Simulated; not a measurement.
## Phonon calculation of HgI

System: HgI (I4/mmm, 4 atoms in the cell).
Method: DFT, PBEsol, PAW with the program's default frozen-core files, scalar-relativistic; harmonic phonons by finite displacements, no spin polarisation.

The structure derives from an entry of the Crystallography Open Database. It belongs to a series of runs on one base structure; here: zone-centre phonons by PAW under 7 GPa.

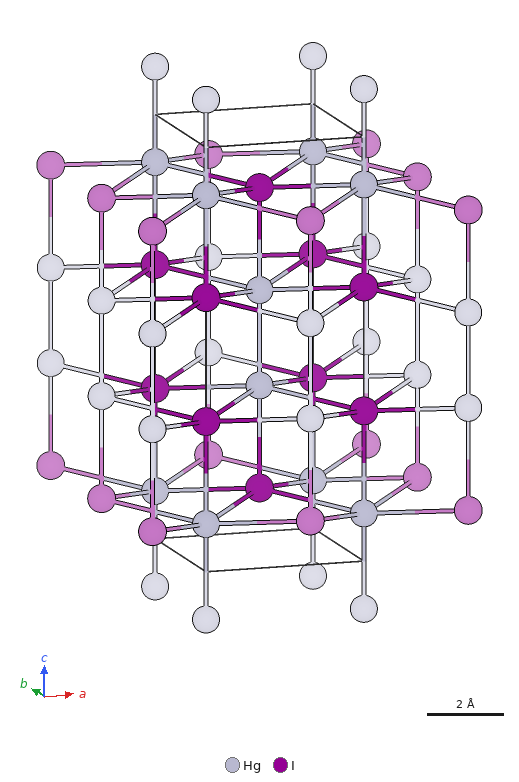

Fig. 1: The input geometry (ball-and-stick view of the cell 2 times as large as that of the calculation, set on its symmetry axes, seen slightly off an axis; neighbours outside the cell are drawn fainter).

**Input file**
```yaml
crystal:
  lattice:
    - [-2.20089722008, 2.20089722008, 5.75787392643]
    - [2.20089722008, -2.20089722008, 5.75787392643]
    - [2.20089722008, 2.20089722008, -5.75787392643]
  atoms:
    - { symbol: Hg, position: [0.112423564193, 0.112423564193, 0.0] }
    - { symbol: Hg, position: [0.887576435807, 0.887576435807, 0.0] }
    - { symbol: I, position: [0.353966229639, 0.353966229639, 0.0] }
    - { symbol: I, position: [0.646033770361, 0.646033770361, 0.0] }
kpoints:
  mp_grid: { grid: [6, 6, 6] }
scf:
  occupations: { method: fixed }
hamiltonian:
  xc: pbesol
  pseudopotentials: { kind: paw }
phonons:
  supercell: [1, 1, 1]
```

Hardware: 1 thread of Intel Xeon (Granite Rapids), 64 GiB of memory available, shared host.

Launch command:
```bash
dft run input.yaml --threads 1 --pin off --max-ram 3072MiB --backend cpu --events-out ev --progress --plain --runs-dir out
```

**What the program printed**
```
Engine: dft, x86_64-unknown-linux-gnu
Pseudopotentials: kind: paw
Pseudopotential: Hg, paw, valence charge 20, recommended cutoff 420 eV (normal), Hg.paw
Pseudopotential: I, paw, valence charge 17, recommended cutoff 420 eV (normal), I.paw
Functional definition: PBEsol
  exchange = pbesol_x
  correlation = pbesol_c
Crystal: 4 atoms, lattice volume = 111.563 Å³
Basis set: ecut = 420 eV, 2163 PW (Γ), exchange–correlation on 90×90×90 points (8 copies of the dense FFT grid, shifted against one another)
Bands: 45, of which v1, the nominal top of the filled ones, is band 37 counted from 1 (36 counted from 0)
Symmetry: 16 space group operations
k-points: 30 of 216
Non-local potential: Hg, projectors of the file, l = 0: 3, l = 1: 2, l = 2: 2, l = 3: 1
Non-local potential: I, projectors of the file, l = 0: 2, l = 1: 2, l = 2: 2, l = 3: 2
PAW form: soft (Blöchl's): semilocal exchange-correlation on the pseudo side does not see the compensation charge
PAW frozen core: Hg, regenerated for the run's functional, and the local potential with it (the file was generated under x = pbe(κ = 0.804, μ = 0.2195149727645171), c = pbe(β = 0.06672455060314922))
PAW frozen core: I, regenerated for the run's functional, and the local potential with it (the file was generated under x = pbe(κ = 0.804, μ = 0.2195149727645171), c = pbe(β = 0.06672455060314922))
PAW one-centre angular grid: Hg, 590 points (default); XC on 64 Gauss nodes
PAW one-centre angular grid: I, 590 points (default); XC on 64 Gauss nodes
Initial density: superposition of atomic densities (neutral atoms: chi_scale 0, normalization atom), corrected by the library's trained network
Initial wavefunctions: pseudopotential atomic-orbital guess
Functional: x = pbesol(κ = 0.804, μ = 0.12345679012345678), c = pbesol(β = 0.046)
SCF iter   1: F=—  HF=-42201.151137 eV  |F-HF|=—  |Δ(HF+E_count)|=         —  Δρ=3.17e-3  dr2=1.45e-2  ethr=1.77e-3  ⟨swp⟩=5.0  Hψ=4475  notcnv=0  defer=169
preconditioner: auto → Resta (q_TF=auto, 2.548 Å⁻¹)  ε∞=4.7  [insulator: Δε(μ)=0.214 eV  Ē_g=11.253 eV  n_scr=32 (ndim 8)  ℏωp=21.7 eV  f_vac=0.042  ε∞_Penn≈4.7]
SCF iter   2: F=—  HF=-42201.146947 eV  |F-HF|=—  |Δ(HF+E_count)|=   4.19e-3  Δρ=1.58e-3  dr2=4.13e-3  ethr=1.95e-5  ⟨swp⟩=2.1  Hψ=2221  notcnv=0  defer=180
SCF iter   3: F=—  HF=-42201.145861 eV  |F-HF|=—  |Δ(HF+E_count)|=   1.09e-3  Δρ=3.03e-4  dr2=1.28e-4  ethr=5.58e-6  ⟨swp⟩=2.5  Hψ=1935  notcnv=0  defer=180
SCF iter   4: F=—  HF=-42201.145896 eV  |F-HF|=—  |Δ(HF+E_count)|=   3.51e-5  Δρ=1.21e-4  dr2=2.22e-5  ethr=1.73e-7  ⟨swp⟩=2.0  Hψ=2130  notcnv=0  defer=180
SCF iter   5: F=—  HF=-42201.145912 eV  |F-HF|=—  |Δ(HF+E_count)|=   1.55e-5  Δρ=4.00e-5  dr2=2.40e-6  ethr=3.00e-8  ⟨swp⟩=2.0  Hψ=1859  notcnv=0  defer=174
SCF iter   6: F=—  HF=-42201.145907 eV  |F-HF|=—  |Δ(HF+E_count)|=   4.60e-6  Δρ=1.00e-5  dr2=1.15e-7  ethr=3.25e-9  ⟨swp⟩=2.1  Hψ=1886  notcnv=0  defer=172
SCF iter   7: F=—  HF=-42201.145907 eV  |F-HF|=—  |Δ(HF+E_count)|=   1.50e-7  Δρ=3.15e-6  dr2=1.14e-8  ethr=1.56e-10  ⟨swp⟩=2.8  Hψ=2354  notcnv=0  defer=172
SCF iter   8: F=—  HF=-42201.145907 eV  |F-HF|=—  |Δ(HF+E_count)|=   2.05e-9  Δρ=5.06e-7  dr2=3.39e-10  ethr=1.55e-11  ⟨swp⟩=2.0  Hψ=1859  notcnv=0  defer=172
SCF iter   9: F=-42201.145907 eV  HF=-42201.145907 eV  |F-HF|=2.18e-11  |Δ(HF+E_count)|=  2.76e-10  Δρ=1.52e-7  dr2=4.34e-11  ethr=1.00e-12  ⟨swp⟩=15.1  Hψ=8142  notcnv=0
SCF 1 converged in 9 iterations: F = -42201.145907 eV  dr2 = 4.34e-11
  greatest PAW one-centre occupation: 1.000 electrons in one spin orbital (limit 2), on the Hg atom at site 1 (counted from 0), in its partial waves of l = 0
Symmetry: 2 space group operations
k-points: 68 of 216 (time reversal used)
Initial density: handed on by an earlier stage of this run
Initial wavefunctions: those handed on with the density
iter 1 solved again at ethr=1.15e-7 eV; its pass at ethr=3.10e-3 eV (dr2=8.53e-5 eV) is discarded
SCF iter   1: F=—  HF=-42201.145902 eV  |F-HF|=—  |Δ(HF+E_count)|=         —  Δρ=8.38e-5  dr2=3.07e-6  ethr=1.15e-7  ⟨swp⟩=3.0  Hψ=12033  notcnv=0  defer=363
preconditioner: auto → Resta (q_TF=auto, 2.548 Å⁻¹)  ε∞=4.7  [insulator: Δε(μ)=0.216 eV  Ē_g=11.263 eV  n_scr=32 (ndim 8)  ℏωp=21.7 eV  f_vac=0.038  ε∞_Penn≈4.7]
SCF iter   2: F=—  HF=-42201.145903 eV  |F-HF|=—  |Δ(HF+E_count)|=   1.16e-6  Δρ=4.22e-5  dr2=5.20e-7  ethr=4.14e-9  ⟨swp⟩=2.0  Hψ=4031  notcnv=0  defer=137
SCF iter   3: F=—  HF=-42201.145903 eV  |F-HF|=—  |Δ(HF+E_count)|=   5.71e-8  Δρ=7.43e-6  dr2=1.88e-8  ethr=7.03e-10  ⟨swp⟩=2.0  Hψ=3938  notcnv=0  defer=136
SCF iter   4: F=—  HF=-42201.145903 eV  |F-HF|=—  |Δ(HF+E_count)|=   4.48e-9  Δρ=9.42e-7  dr2=8.98e-10  ethr=2.54e-11  ⟨swp⟩=2.2  Hψ=4279  notcnv=0  defer=137
SCF iter   5: F=—  HF=-42201.145903 eV  |F-HF|=—  |Δ(HF+E_count)|=  2.91e-11  Δρ=2.29e-7  dr2=4.61e-11  ethr=1.21e-12  ⟨swp⟩=2.0  Hψ=4893  notcnv=0  defer=137
SCF iter   6: F=-42201.145903 eV  HF=-42201.145903 eV  |F-HF|=0.00e0  |Δ(HF+E_count)|=  2.91e-11  Δρ=5.14e-8  dr2=3.38e-12  ethr=1.00e-12  ⟨swp⟩=5.9  Hψ=12498  notcnv=0
SCF 2 converged in 6 iterations: F = -42201.145903 eV  dr2 = 3.38e-12
  greatest PAW one-centre occupation: 1.000 electrons in one spin orbital (limit 2), on the Hg atom at site 0 (counted from 0), in its partial waves of l = 0
Symmetry: 8 space group operations
k-points: 30 of 216 (time reversal used)
iter 1 solved again at ethr=9.75e-8 eV; its pass at ethr=3.10e-3 eV (dr2=7.22e-5 eV) is discarded
SCF iter   1: F=—  HF=-42201.145877 eV  |F-HF|=—  |Δ(HF+E_count)|=         —  Δρ=1.39e-4  dr2=1.46e-5  ethr=9.75e-8  ⟨swp⟩=3.0  Hψ=5337  notcnv=0  defer=154
preconditioner: auto → Resta (q_TF=auto, 2.548 Å⁻¹)  ε∞=4.7  [insulator: Δε(μ)=0.214 eV  Ē_g=11.262 eV  n_scr=32 (ndim 8)  ℏωp=21.7 eV  f_vac=0.038  ε∞_Penn≈4.7]
SCF iter   2: F=—  HF=-42201.145886 eV  |F-HF|=—  |Δ(HF+E_count)|=   8.66e-6  Δρ=6.47e-5  dr2=1.87e-6  ethr=1.97e-8  ⟨swp⟩=2.0  Hψ=1762  notcnv=0  defer=71
SCF iter   3: F=—  HF=-42201.145866 eV  |F-HF|=—  |Δ(HF+E_count)|=   2.03e-5  Δρ=1.37e-5  dr2=6.54e-8  ethr=2.52e-9  ⟨swp⟩=2.0  Hψ=1770  notcnv=0  defer=74
SCF iter   4: F=—  HF=-42201.145866 eV  |F-HF|=—  |Δ(HF+E_count)|=   1.63e-9  Δρ=1.97e-6  dr2=4.21e-9  ethr=8.83e-11  ⟨swp⟩=2.1  Hψ=1862  notcnv=0  defer=74
SCF iter   5: F=—  HF=-42201.145866 eV  |F-HF|=—  |Δ(HF+E_count)|=  5.82e-10  Δρ=5.39e-7  dr2=3.08e-10  ethr=5.69e-12  ⟨swp⟩=2.0  Hψ=2160  notcnv=0  defer=74
SCF iter   6: F=—  HF=-42201.145866 eV  |F-HF|=—  |Δ(HF+E_count)|=  9.46e-11  Δρ=1.13e-7  dr2=1.76e-11  ethr=1.00e-12  ⟨swp⟩=1.7  Hψ=1513  notcnv=0  defer=74
SCF iter   7: F=-42201.145866 eV  HF=-42201.145866 eV  |F-HF|=1.46e-11  |Δ(HF+E_count)|=  2.18e-11  Δρ=3.49e-8  dr2=1.40e-12  ethr=1.00e-12  ⟨swp⟩=5.8  Hψ=5420  notcnv=0
SCF 3 converged in 7 iterations: F = -42201.145866 eV  dr2 = 1.40e-12
iter 1 solved again at ethr=1.84e-12 eV; its pass at ethr=3.10e-3 eV (dr2=1.37e-9 eV) is discarded
SCF iter   1: F=—  HF=-42201.145868 eV  |F-HF|=—  |Δ(HF+E_count)|=         —  Δρ=2.05e-6  dr2=1.56e-9  ethr=1.84e-12  ⟨swp⟩=3.0  Hψ=5505  notcnv=0  defer=64
preconditioner: auto → Resta (q_TF=auto, 2.548 Å⁻¹)  ε∞=4.7  [insulator: Δε(μ)=0.218 eV  Ē_g=11.262 eV  n_scr=32 (ndim 8)  ℏωp=21.7 eV  f_vac=0.038  ε∞_Penn≈4.7]
SCF iter   2: F=—  HF=-42201.145867 eV  |F-HF|=—  |Δ(HF+E_count)|=   1.65e-6  Δρ=1.01e-6  dr2=2.51e-10  ethr=1.84e-12  ⟨swp⟩=2.0  Hψ=1742  notcnv=0  defer=64
SCF iter   3: F=—  HF=-42201.145867 eV  |F-HF|=—  |Δ(HF+E_count)|=  7.28e-12  Δρ=2.46e-7  dr2=2.28e-11  ethr=1.00e-12  ⟨swp⟩=1.0  Hψ=1290  notcnv=0  defer=64
SCF iter   4: F=-42201.145867 eV  HF=-42201.145867 eV  |F-HF|=0.00e0  |Δ(HF+E_count)|=  7.28e-12  Δρ=3.65e-8  dr2=2.04e-12  ethr=1.00e-12  ⟨swp⟩=5.9  Hψ=4919  notcnv=0
SCF 4 converged in 4 iterations: F = -42201.145867 eV  dr2 = 2.04e-12
iter 1 solved again at ethr=3.85e-8 eV; its pass at ethr=3.10e-3 eV (dr2=2.85e-5 eV) is discarded
SCF iter   1: F=—  HF=-42201.145902 eV  |F-HF|=—  |Δ(HF+E_count)|=         —  Δρ=1.01e-4  dr2=1.16e-5  ethr=3.85e-8  ⟨swp⟩=3.0  Hψ=11329  notcnv=0  defer=370
SCF iter   2: F=—  HF=-42201.145900 eV  |F-HF|=—  |Δ(HF+E_count)|=   2.51e-6  Δρ=3.55e-5  dr2=1.48e-6  ethr=1.56e-8  ⟨swp⟩=2.0  Hψ=4901  notcnv=0  defer=221
SCF iter   3: F=—  HF=-42201.145897 eV  |F-HF|=—  |Δ(HF+E_count)|=   2.95e-6  Δρ=1.15e-5  dr2=6.96e-8  ethr=2.00e-9  ⟨swp⟩=2.0  Hψ=4904  notcnv=0  defer=196
SCF iter   4: F=—  HF=-42201.145897 eV  |F-HF|=—  |Δ(HF+E_count)|=   2.55e-8  Δρ=1.98e-6  dr2=3.21e-9  ethr=9.40e-11  ⟨swp⟩=2.0  Hψ=4904  notcnv=0  defer=196
SCF iter   5: F=—  HF=-42201.145897 eV  |F-HF|=—  |Δ(HF+E_count)|=  7.28e-12  Δρ=5.70e-7  dr2=2.62e-10  ethr=4.34e-12  ⟨swp⟩=2.0  Hψ=4877  notcnv=0  defer=196
SCF iter   6: F=—  HF=-42201.145897 eV  |F-HF|=—  |Δ(HF+E_count)|=  1.02e-10  Δρ=1.04e-7  dr2=1.08e-11  ethr=1.00e-12  ⟨swp⟩=1.3  Hψ=2960  notcnv=0  defer=196
SCF iter   7: F=-42201.145897 eV  HF=-42201.145897 eV  |F-HF|=7.28e-12  |Δ(HF+E_count)|=  7.28e-12  Δρ=2.60e-8  dr2=5.33e-13  ethr=1.00e-12  ⟨swp⟩=5.6  Hψ=11774  notcnv=0
SCF 5 converged in 7 iterations: F = -42201.145897 eV  dr2 = 5.33e-13
iter 1 solved again at ethr=4.72e-8 eV; its pass at ethr=3.10e-3 eV (dr2=3.49e-5 eV) is discarded
SCF iter   1: F=—  HF=-42201.145898 eV  |F-HF|=—  |Δ(HF+E_count)|=         —  Δρ=9.46e-5  dr2=1.33e-5  ethr=4.72e-8  ⟨swp⟩=3.0  Hψ=4995  notcnv=0  defer=157
preconditioner: auto → Resta (q_TF=auto, 2.548 Å⁻¹)  ε∞=4.7  [insulator: Δε(μ)=0.209 eV  Ē_g=11.262 eV  n_scr=32 (ndim 8)  ℏωp=21.7 eV  f_vac=0.037  ε∞_Penn≈4.7]
SCF iter   2: F=—  HF=-42201.145891 eV  |F-HF|=—  |Δ(HF+E_count)|=   7.16e-6  Δρ=3.92e-5  dr2=1.75e-6  ethr=1.80e-8  ⟨swp⟩=2.0  Hψ=2160  notcnv=0  defer=92
SCF iter   3: F=—  HF=-42201.145887 eV  |F-HF|=—  |Δ(HF+E_count)|=   4.49e-6  Δρ=1.20e-5  dr2=8.59e-8  ethr=2.36e-9  ⟨swp⟩=2.0  Hψ=2160  notcnv=0  defer=83
SCF iter   4: F=—  HF=-42201.145887 eV  |F-HF|=—  |Δ(HF+E_count)|=   1.23e-8  Δρ=1.92e-6  dr2=3.98e-9  ethr=1.16e-10  ⟨swp⟩=2.0  Hψ=2160  notcnv=0  defer=83
SCF iter   5: F=—  HF=-42201.145887 eV  |F-HF|=—  |Δ(HF+E_count)|=  5.60e-10  Δρ=6.45e-7  dr2=5.43e-10  ethr=5.38e-12  ⟨swp⟩=2.0  Hψ=2152  notcnv=0  defer=83
SCF iter   6: F=—  HF=-42201.145887 eV  |F-HF|=—  |Δ(HF+E_count)|=  1.38e-10  Δρ=2.77e-7  dr2=9.51e-11  ethr=1.00e-12  ⟨swp⟩=2.2  Hψ=1967  notcnv=0  defer=83
SCF iter   7: F=-42201.145887 eV  HF=-42201.145887 eV  |F-HF|=7.28e-12  |Δ(HF+E_count)|=  1.46e-11  Δρ=6.92e-8  dr2=3.32e-12  ethr=1.00e-12  ⟨swp⟩=5.1  Hψ=6030  notcnv=0
SCF 6 converged in 7 iterations: F = -42201.145887 eV  dr2 = 3.32e-12
iter 1 solved again at ethr=2.01e-12 eV; its pass at ethr=3.10e-3 eV (dr2=1.49e-9 eV) is discarded
SCF iter   1: F=—  HF=-42201.145890 eV  |F-HF|=—  |Δ(HF+E_count)|=         —  Δρ=1.08e-6  dr2=6.04e-10  ethr=2.01e-12  ⟨swp⟩=3.2  Hψ=5206  notcnv=0  defer=62
preconditioner: auto → Resta (q_TF=auto, 2.548 Å⁻¹)  ε∞=4.7  [insulator: Δε(μ)=0.223 eV  Ē_g=11.263 eV  n_scr=32 (ndim 8)  ℏωp=21.7 eV  f_vac=0.038  ε∞_Penn≈4.7]
SCF iter   2: F=—  HF=-42201.145889 eV  |F-HF|=—  |Δ(HF+E_count)|=   1.59e-6  Δρ=5.68e-7  dr2=1.61e-10  ethr=1.00e-12  ⟨swp⟩=2.3  Hψ=1659  notcnv=0  defer=62
SCF iter   3: F=—  HF=-42201.145889 eV  |F-HF|=—  |Δ(HF+E_count)|=  3.64e-11  Δρ=8.16e-8  dr2=1.12e-11  ethr=1.00e-12  ⟨swp⟩=1.0  Hψ=1291  notcnv=0  defer=62
SCF iter   4: F=-42201.145889 eV  HF=-42201.145889 eV  |F-HF|=7.28e-12  |Δ(HF+E_count)|=  7.28e-12  Δρ=2.78e-8  dr2=1.53e-12  ethr=1.00e-12  ⟨swp⟩=5.7  Hψ=5042  notcnv=0
SCF 7 converged in 4 iterations: F = -42201.145889 eV  dr2 = 1.53e-12
SCF converged after 9 iterations
Free energy (F): -42201.145907 eV
Harris-Foulkes:  -42201.145907 eV  (|F-HF|=2.18e-11)
Internal energy: -42201.145907 eV  (E = F + TS)
E sigma→0 (E₀):  -42201.145907 eV
Fermi energy:    11.406842 eV
--- Per-component energies (eV) ---
  E_band       = -1505.289361
  E_kinetic    = 1592.604008
  E_local      = -9092.471301  (includes V_loc(G=0)·N_el)
  E_nonlocal   = -25.331790
  E_hartree    = 4261.813888
  E_xc         = -694.786291
  E_vxc        = -783.643304  (∫ρ·V_xc dr)
  E_paw        = -29073.748727  (= ΣΔE_a)
  E_vpaw       = -1720.076415  (= ΣTr[D̂ρ^β])
  E_aug_tail   = 0.001796  (compensation charges beyond the density's cutoff)
  E_ewald      = -9170.709077
  E_core_change = 1.481587  (= ΣΔE_core)
  E_smearing   = -0.000000  (= −TS)
  E_closure    = -0.000000  (closes the sum)
  Σ components = -42201.145907   (vs F -42201.145907, Δ=0.00e0)
--- Forces (eV/Å), atoms counted from 1 ---
  atom   1  Hg    -0.00000000    -0.00000000    -0.00025148
  atom   2  Hg     0.00000000     0.00000000     0.00025148
  atom   3  I      0.00000000     0.00000000    -0.00043488
  atom   4  I      0.00000000     0.00000000     0.00043488
  max |Σ_I F_I| component: 1.04e-17 eV/Å
--- Band table (eV; the first three rows and the last of 30) ---
  k-point 0: bands = ["-103.2539", "-103.2471", "-51.8038", "-51.6621", "-51.6234", "-51.6234", "-51.6109", "-51.6109", "-33.8538", "-33.8464", "-33.8258", "-33.8258", "-33.8252", "-33.8252", "-33.7647", "-33.7635", "-33.7626", "-33.7623", "-2.6213", "-1.2992", "3.2195", "4.3434", "4.3434", "4.7614", "4.7881", "4.9241", "5.0248", "5.1098", "5.1098", "5.8344", "6.4708", "7.5968", "7.7756", "8.6763", "8.6763", "9.0454", "9.0454", "13.5954", "16.0992", "16.6805", "16.6805", "17.1800", "17.6925", "20.1273", "20.1273"]
  k-point 1: bands = ["-103.2539", "-103.2471", "-51.8038", "-51.6621", "-51.6235", "-51.6234", "-51.6109", "-51.6109", "-33.8538", "-33.8462", "-33.8262", "-33.8258", "-33.8253", "-33.8249", "-33.7646", "-33.7637", "-33.7624", "-33.7622", "-2.4295", "-1.2936", "3.2384", "4.2240", "4.3267", "4.6163", "4.7961", "4.8036", "4.8788", "5.1348", "5.2410", "5.6881", "6.5067", "6.9184", "6.9307", "8.3658", "8.7675", "10.2618", "10.8253", "13.7873", "14.5138", "15.9350", "16.8465", "17.0959", "17.5426", "19.0606", "20.0883"]
  k-point 2: bands = ["-103.2539", "-103.2470", "-51.8038", "-51.6621", "-51.6236", "-51.6235", "-51.6110", "-51.6110", "-33.8538", "-33.8460", "-33.8269", "-33.8258", "-33.8254", "-33.8243", "-33.7644", "-33.7640", "-33.7620", "-33.7620", "-2.0678", "-1.3671", "3.2610", "4.0629", "4.3000", "4.6206", "4.8315", "4.8682", "4.9302", "5.1702", "5.3655", "5.5836", "6.1191", "6.9021", "7.5167", "7.7849", "8.1342", "9.2007", "10.5042", "13.6422", "15.6766", "16.0742", "16.7139", "16.8729", "17.7406", "18.5012", "19.8878"]
  k-point 29: bands = ["-103.2539", "-103.2471", "-51.8037", "-51.6622", "-51.6235", "-51.6235", "-51.6109", "-51.6109", "-33.8543", "-33.8458", "-33.8271", "-33.8271", "-33.8240", "-33.8240", "-33.7646", "-33.7637", "-33.7628", "-33.7621", "-2.1621", "-1.8564", "3.2305", "4.2061", "4.2061", "4.6966", "4.8350", "4.9343", "4.9755", "4.9916", "5.4102", "5.4102", "6.3562", "7.9148", "7.9148", "8.5131", "9.6819", "9.6819", "9.7603", "12.7845", "14.1986", "15.6834", "18.3104", "18.3104", "18.5494", "18.5494", "19.0549"]
--- Phonons: 6 displaced members + reference (amplitude 0.0025 Å, Σ member SCF iterations 35) ---
  symmetry images taken by strict's conditions (phonons.symmetry_images: auto; settled by no image being taken that strict refuses)
  ASR residual: 3.622e-4 → 0.000e0 eV/Å²; symmetrization residual: 1.026e-4 eV/Å²
  largest component of a force at the reference: 4.3e-4 eV/Å
  ASR residual per site (eV/Å²): 3.62e-4 3.62e-4 1.25e-4 1.25e-4
  Γ frequencies (cm⁻¹): 0.00 0.00 0.00 19.27 19.27 77.15 77.15 105.31 105.31 108.77 120.44 189.85
  density of states and harmonic sums: on the 15×15×20 q-mesh, interpolated from the force constants of a 1×1×1 supercell (no non-analytic term)
  largest difference from the sums on the solved wave vectors: F 5.84e-1 eV, S 7.92e-4 and C_V 2.08e-4 eV/K
  zero-point energy: 0.056055 eV/cell   skipped modes (ω ≤ 0): 609, of them read as no rigid motion or as one in doubt: 606 (5.891e-1 modes/cell left out, lowest -56.91 cm⁻¹)   left out of the sums: 4.91e-2 of the cell's modes: C_V's classical limit lies that fraction below 3 k_B per atom; for a crystal, a wire or a layer, F and S can be off by more, and a phonons.interpolated_qmesh denser along its periods is the remedy for the sampling
```

**Results in brief**

```json
{"quantity": "outcome", "value": "converged"}
{"quantity": "space group (tolerance 0.01 Å)", "value": "I4/mmm (139)"}
{"quantity": "electrons treated", "value": "74"}
{"quantity": "free energy", "value": "−42201.1459 eV"}
{"quantity": "Fermi energy", "value": "11.407 eV"}
{"quantity": "gap on the k-point mesh", "value": "0.22 eV"}
{"quantity": "largest force (length of the vector)", "value": "under 0.001 eV/Å"}
{"quantity": "wall time", "value": "60 s"}
{"quantity": "peak memory", "value": "0.62 GiB"}
```

Spin–orbit coupling is left out, which matters for Hg.
